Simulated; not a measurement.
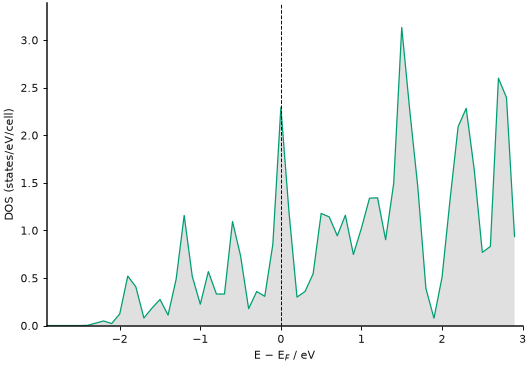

Density of states. Energies are counted from the Fermi level.

Input of the run:

```
crystal:
  lattice:
    - [-2.618, 2.618, 2.618]
    - [2.618, -2.618, 2.618]
    - [2.618, 2.618, -2.618]
  atoms:
    - { symbol: K, position: [0.0, 0.0, 0.0] }
basis:
  ecutwfc: 420
kpoints:
  mp_grid: { grid: [6, 6, 6] }
hamiltonian:
  xc: pbe
scf:
  occupations: { method: gaussian, width: 0.1 }
output:
  forces: true
  stress: true
  eigenvalues: true
  dos: { method: smearing }
```

Command:
```bash
dft run input.yaml --threads 1 --pin off --max-ram 1331MiB --backend cpu --events-out ev --progress --plain --runs-dir out
```

### Metal or insulator, and how many states lie at the Fermi level?

It is a metal. The density of states at the Fermi level isn't well fixed here: it changes fast, and within 0.3 eV it runs from 0.3 to 2.3 per eV and cell.

The k mesh is coarse for this system.

The PBE single point behind this took 4.1 s of wall time on one thread (processor not recorded). The program was a development build.
